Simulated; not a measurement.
**LiSe+ (singlet): one geometry, many settings at distance Se1–Li2 = 2.561 Å**

Aim: run LiSe+ (singlet) at one geometry under a spread of methods and options, and see what each costs and gives.

Method: the settings change from run to run; program: unnamed code, Gaussian basis.

67 further runs of the same task are left out: 49 for a known fault of the program, 11 that didn't finish, 7 set aside as unsound or not needed.

## (1) The system

The geometry derives from a PBE0/def2-TZVP stationary point (not a proven minimum). One bond is set to the value named and the two fragments are kept rigid. No spin-orbit coupling is included. The filled d shell of Se may be among the frozen orbitals whatever the setting's name suggests; the logs give the count.

2 atoms, charge 1, spin multiplicity 1.

Atoms are counted from 1 here; the program's logs count them from 0.

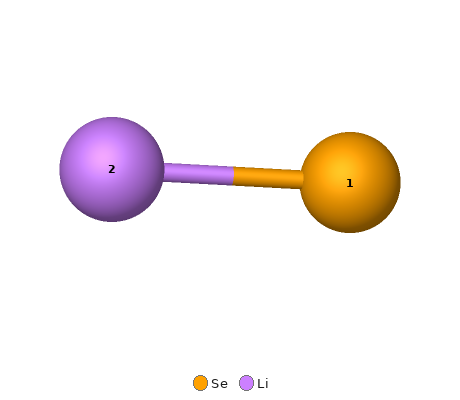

The structure; selenium orange, lithium purple; atoms are numbered from 1 in the order of the file.

## (2) BCCD(T)/def2-mTZVP

in.yaml

```yaml
crystal:
  periodic: [false, false, false]
  atoms:
    - {symbol: Se, position_ang: [0.000000, 0.000000, 0.000000]}
    - {symbol: Li, position_ang: [0.000000, 0.000000, 2.560600]}
basis:
  gaussian: {orbitals: def2-mTZVP}
total_charge: 1
magnetization: {spin_polarized: true, initial_magnetization: 0}
hamiltonian: {xc: {name: PBE}}
correlation: {method: bccd_t, electrons: outside_noble_gas}
scf: {lower_state_search: light}
```

Run with:

```sh
$ dft run in.yaml --threads 1 --pin off --events-out ev --progress --plain --max-ram 2393MiB
```

Standard output, cut to the lines that bear on the results:

```text
Functional definition: PBE
  name "PBE"
  cite "Perdew, Burke & Ernzerhof, Phys. Rev. Lett. 77, 3865 (1996) doi:10.1103/PhysRevLett.77.3865"
  parent pbe
[...]
427 factors; integrals over basis functions are off by at most 1.3e-4 eV
[...]
mean field -65535.85124615 eV, -2408.3981115007 hartree, gradient 1.3e-6 eV, S^2 1.003812; 17 other end points of the search recorded, 0 dependent functions left out
15 core orbitals not correlated: weight in the atoms' cores, before any rotation towards them, 1.000 or more for the frozen orbitals, at most 0.000 for the correlated occupied ones
reference -65499.26800443 eV, -2407.0537021644 hartree; 3, 3 occupied and 26, 26 virtual orbitals, 427 factors
second order -2.14372520 eV of doubles, -0.13649737 eV of singles
cycle   1  -2.61039749 eV  change   -3.3e-1 eV  update   4.4e-2
[...]
cycle  12  -2.86147752 eV  change   -3.2e-6 eV  update   2.2e-6
perturbative correction -0.16898413 eV, -0.0062100523 hartree
WARN: the results are in doubt because among natural orbitals full CI differs from the method by +1.444 eV
Total energy: -65502.29846608 eV, -2407.1650695759 hartree
In doubt: among natural orbitals full CI differs from the method by +1.444 eV
```

Wall time 11 s (1 thread of Arm Neoverse V1, shared host).

From the report: ⟨S²⟩ of the determinant 1.004 (pure singlet: 0.00); correlation -3.0305 eV; largest double amplitude 0.29. The determinant is far from a pure spin state, so its energy mixes those of several spin states (harmless only where they are near-degenerate, as at dissociation). The program marks this result as in doubt; its last lines say why.

## (3) MRCISD+Q(4,5)/cc-pVDZ

in.yaml

```yaml
crystal:
  periodic: [false, false, false]
  atoms:
    - {symbol: Se, position_ang: [0.000000, 0.000000, 0.000000]}
    - {symbol: Li, position_ang: [0.000000, 0.000000, 2.560600]}
basis:
  gaussian: {orbitals: cc-pVDZ, fitting: {mean_field: def2-universal-jkfit}, point_charges: [{charge: 1.00, position_ang: [2.546, -0.278, 0.117]}]}
total_charge: 1
hamiltonian: {pseudopotentials: {relativity: scalar}}
correlation: {method: fic_mrcisd_q, electrons: outside_noble_gas, active_space: {window: {electrons: 4, orbitals: 5}}}
```

Same command.

Standard output, cut to the lines that bear on the results:

```text
Functional definition: HF
  name "HF"
  cite "Fock, Z. Phys. 61, 126 (1930) doi:10.1007/BF01340294"
  parent pbe
[...]
317 factors; integrals over basis functions are off by at most 2.2e-1 eV
[...]
mean field -66090.54313224 eV, -2428.7826623307 hartree, gradient 2.6e-6 eV, S^2 0.000000; 2 other end points of the search recorded, 0 dependent functions left out; unrestricted orbitals would lower it
reference -66090.54313224 eV, -2428.7826623307 hartree; 18, 18 occupied and 23, 23 virtual orbitals, 317 factors
state -66091.52208162 eV, -2428.8186380568 hartree
contracted CI cycle   1: correlation 0.00000000 eV, 0.0000000000 hartree, residual 9.40e0 eV
contracted CI cycle   2: correlation -1.72252486 eV, -0.0633016210 hartree, residual 2.42e0 eV
contracted CI cycle   3: correlation -1.86269052 eV, -0.0684526141 hartree, residual 9.65e-1 eV
contracted CI cycle   4: correlation -1.89283836 eV, -0.0695605268 hartree, residual 4.98e-1 eV
contracted CI cycle   5: correlation -1.90103460 eV, -0.0698617329 hartree, residual 2.52e-1 eV
contracted CI cycle   6: correlation -1.90274616 eV, -0.0699246318 hartree, residual 9.45e-2 eV
contracted CI cycle   7: correlation -1.90296783 eV, -0.0699327780 hartree, residual 3.23e-2 eV
contracted CI cycle   8: correlation -1.90299291 eV, -0.0699336994 hartree, residual 1.09e-2 eV
contracted CI cycle   9: correlation -1.90299570 eV, -0.0699338019 hartree, residual 3.63e-3 eV
contracted CI cycle  10: correlation -1.90299601 eV, -0.0699338136 hartree, residual 1.26e-3 eV
contracted CI cycle  11: correlation -1.90299605 eV, -0.0699338150 hartree, residual 4.61e-4 eV
state -66091.52208162 eV, -2428.8186380568 hartree; corrected -66093.52060567 eV, -2428.8920824612 hartree
Total energy: -66093.52060567 eV, -2428.8920824612 hartree
Relativity: scalar
```

Run time: 1.6 s. Hardware: 1 thread of Arm Neoverse V1, shared host.

From the report: 100 determinants; active occupations 1.98, 1.93, 0.06, 0.01, 0.01.

## (4) CCSD/aug-cc-pVDZ

in.yaml

```yaml
crystal:
  periodic: [false, false, false]
  atoms:
    - {symbol: Se, position_ang: [0.000000, 0.000000, 0.000000]}
    - {symbol: Li, position_ang: [0.000000, 0.000000, 2.560600]}
basis:
  gaussian: {orbitals: aug-cc-pVDZ, fitting: {mean_field: def2-universal-jkfit}}
total_charge: 1
magnetization: {spin_polarized: false}
hamiltonian: {xc: {name: r2SCAN}}
correlation: {method: ccsd, electrons: outside_noble_gas}
scf: {lower_state_search: off}
```

Launched as before.

Standard output, cut to the lines that bear on the results:

```text
Functional definition: r2SCAN
  name "r2SCAN"
  cite "Furness, Kaplan, Ning, Perdew & Sun, J. Phys. Chem. Lett. 11, 8208 (2020) doi:10.1021/acs.jpclett.0c02405"
  cite "Furness, Kaplan, Ning, Perdew & Sun, J. Phys. Chem. Lett. 11, 9248 (2020) doi:10.1021/acs.jpclett.0c03077"
  parent r2scan
[...]
317 factors; integrals over basis functions are off by at most 6.3e-1 eV
[...]
mean field -65543.84535680 eV, -2408.6918896485 hartree, gradient 1.3e-6 eV, S^2 0.000000; 0 other end points of the search recorded, 0 dependent functions left out
15 core orbitals not correlated: weight in the atoms' cores, before any rotation towards them, 1.000 or more for the frozen orbitals, at most 0.000 for the correlated occupied ones
reference -65497.25302401 eV, -2406.9796529998 hartree; 3, 3 occupied and 41, 41 virtual orbitals, 317 factors
second order -2.45373897 eV of doubles, -0.06596822 eV of singles
cycle   1  -2.91403493 eV  change   -4.0e-1 eV  update   5.8e-2
[...]
cycle  15  -3.21482289 eV  change    2.7e-6 eV  update   1.5e-6
Total energy: -65500.46784690 eV, -2407.0977955618 hartree
Checks for a lower state left out: stability, starts, cluster_reference, orbital_swaps, neighbouring_geometries, increment
```

It took 2.4 s on 1 thread of Arm Neoverse V1, shared host.

From the report: correlation -3.2148 eV; T1 0.010; largest double amplitude 0.32. The orbitals are Kohn-Sham ones, so correlation energy and T1 don't compare with those on Hartree-Fock orbitals.

## (5) CCSDT on UHF/def2-mTZVP

in.yaml

```yaml
crystal:
  periodic: [false, false, false]
  atoms:
    - {symbol: Se, position_ang: [0.000000, 0.000000, 0.000000]}
    - {symbol: Li, position_ang: [0.000000, 0.000000, 2.560600]}
basis:
  gaussian: {orbitals: def2-mTZVP}
total_charge: 1
magnetization: {spin_polarized: true, initial_magnetization: 0}
correlation: {method: ccsdt, electrons: outside_noble_gas}
accuracy: high
output: {forces: true}
```

Same command.

Standard output, cut to the lines that bear on the results:

```text
Functional definition: HF
  name "HF"
  cite "Fock, Z. Phys. 61, 126 (1930) doi:10.1007/BF01340294"
  parent pbe
[...]
667 factors; integrals over basis functions are off by at most 4.7e-9 eV
[...]
mean field -65499.73326118 eV, -2407.0708000345 hartree, gradient 7.9e-9 eV, S^2 1.018564; 19 other end points of the search recorded, 0 dependent functions left out
determinant -65499.73326118 eV, -2407.0708000345 hartree, with singles and doubles -65502.40368965 eV, -2407.1689364707 hartree
determinant -65498.93785901 eV, -2407.0415695440 hartree, with singles and doubles -65501.60601819 eV, -2407.1396225854 hartree
determinant -65498.12513374 eV, -2407.0117024411 hartree, with singles and doubles -65501.33605199 eV, -2407.1297015103 hartree
determinant -65496.52498964 eV, -2406.9528982300 hartree, with singles and doubles -65500.10313394 eV, -2407.0843926076 hartree
15 core orbitals not correlated: weight in the atoms' cores, before any rotation towards them, 1.000 or more for the frozen orbitals, at most 0.000 for the correlated occupied ones
reference -65499.73326118 eV, -2407.0708000345 hartree; 3, 3 occupied and 26, 26 virtual orbitals, 667 factors
second order -2.04847108 eV of doubles, -0.00000000 eV of singles
cycle   1  -2.41074398 eV  change   -3.6e-1 eV  update   5.0e-2
[...]
cycle  31  -3.13112581 eV  change  -2.8e-10 eV  update  9.8e-11
WARN: the results are in doubt because among natural orbitals full CI differs from the method by +1.265 eV
[...]
Total energy: -65502.86438698 eV, -2407.1858667855 hartree
Atom 0 at     0.000000     0.000000     0.000000 Å, force     0.000000    -0.000000    -0.204077 eV/Å
Atom 1 at     0.000000     0.000000     2.560600 Å, force    -0.000000     0.000000     0.204077 eV/Å
Dipole moment:     0.000000    -0.000000     1.861339 e Å
In doubt: among natural orbitals full CI differs from the method by +1.265 eV
```

Run time: 25 s. Hardware: 1 thread of Arm Neoverse V1, shared host.

From the report: ⟨S²⟩ of the determinant 1.019 (pure singlet: 0.00); correlation -3.1311 eV; T1 0.008; largest double amplitude 0.86. The determinant is far from a pure spin state, so its energy mixes those of several spin states (harmless only where they are near-degenerate, as at dissociation). Mind the lines of doubt at the end of the log.

## (6) All runs side by side

 † marks a result that the program doubts.

```csv
level,correlated,functions,energy (eV),time
BCCD(T)/def2-mTZVP (on PBE orbitals) †,outside noble gas,44,-65502.2985,11 s
"MRCISD+Q(4,5)/cc-pVDZ (beside a point charge, relativity set)",outside noble gas,41,-66093.5206,1.6 s
CCSD/aug-cc-pVDZ (on r2SCAN orbitals),outside noble gas,59,-65500.4678,2.4 s
CCSDT on UHF/def2-mTZVP †,outside noble gas,44,-65502.8644,25 s
```

## (7) Summary of results

| quantity | value |
| --- | --- |
| runs | 4 |
| quickest | MRCISD+Q(4,5)/cc-pVDZ (beside a point charge, relativity set), 1.6 s |
| slowest | CCSDT on UHF/def2-mTZVP †, 25 s |

What this shows: Total energies in different bases, with other cores or another treatment of relativity can't be set against each other. CCSDT on UHF/def2-mTZVP † took 16 times as long as MRCISD+Q(4,5)/cc-pVDZ (beside a point charge, relativity set); the jobs differ in more than the method.
